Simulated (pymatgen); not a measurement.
# SiP₂: X-ray and neutron lines compared

SiP₂ (space group Pa3̄, No. 205); a = 5.681 Å. The two patterns below are simulations from the same structure, for Co Kα radiation (1.7903 Å) and neutrons of 1.494 Å (without magnetic scattering). The axis Q = 4π sin θ/λ doesn’t depend on the wavelength, so lines of the same planes stand at the same place.

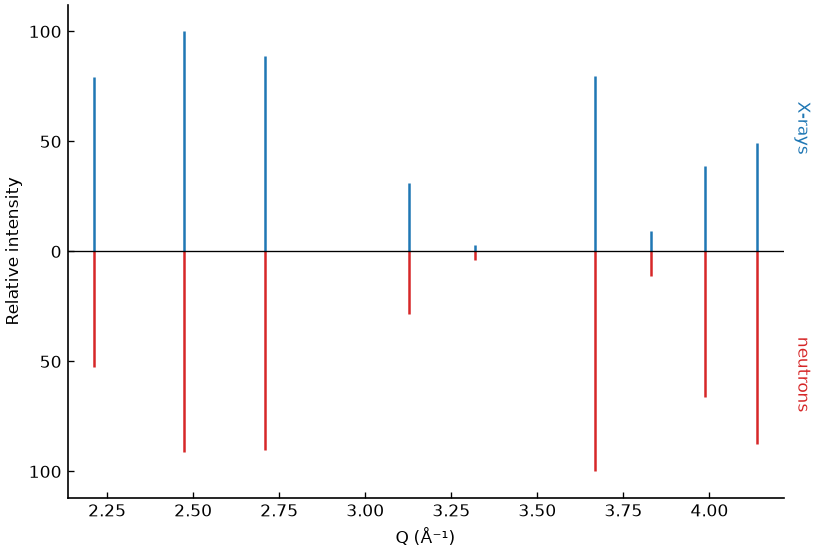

In the range that both cover, (210) (d = 2.541 Å) is the strongest line with X-rays and (311) (d = 1.713 Å) with neutrons. (321) goes from 50 % with X-rays to 88 % with neutrons. (200) goes from 80 % with X-rays to 53 % with neutrons. X-rays scatter from electrons, so P with 15 of them outweighs Si with 14, and the atoms' scattering falls off towards high Q. Neutrons scatter from nuclei, without such a fall-off, and with scattering lengths that have nothing to do with the number of electrons: 5.1 fm for P and 4.1 fm for Si. The X-ray pattern was computed with the atoms at rest, the neutron pattern with B factors of 0.7 to 0.8 Å². Both patterns are scaled to their strongest line in the range shown; lines under about 2 % are missing.

Wall times of the underlying runs (pymatgen, SiP2), all on 1 thread of Intel Xeon Platinum 8488C (Sapphire Rapids), shared host:

| run | wall time |
| --- | --- |
| X-ray powder pattern | 2.3 s |
| neutron powder pattern | 3 s |
